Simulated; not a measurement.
# Counting the atoms in a cell of NaCl

NaCl in the cubic space group Pm3̄m; a = 3.447 Å. The picture shows the structure after relaxing cell and atoms with PBEsol.

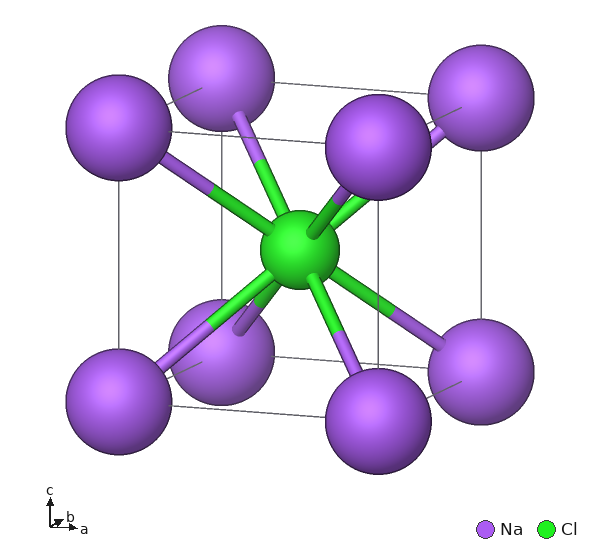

The picture shows more atoms than one cell owns: a corner is shared by eight cells, an edge by four and a face by two. That gives:

| element | place | drawn | share of each | atoms |
| --- | --- | --- | --- | --- |
| Na | at a corner | 8 | 1/8 | 1 |
| Cl | inside | 1 | 1 | 1 |

So the cell holds 1 Na and 1 Cl, which is one formula unit of NaCl.

Its volume is 40.96 Å³ and the atoms in it weigh 58.44 u, so the density is 58.44 × 1.6605 / 40.96 = 2.37 g/cm³.

NaCl normally takes another structure (Fm3̄m).

The run (cell relaxation, PBEsol, NaCl, 2 atoms, k-mesh 6×6×6, cutoff 420 eV) took 1.5 s on 4 threads of Arm Neoverse V2, shared host.
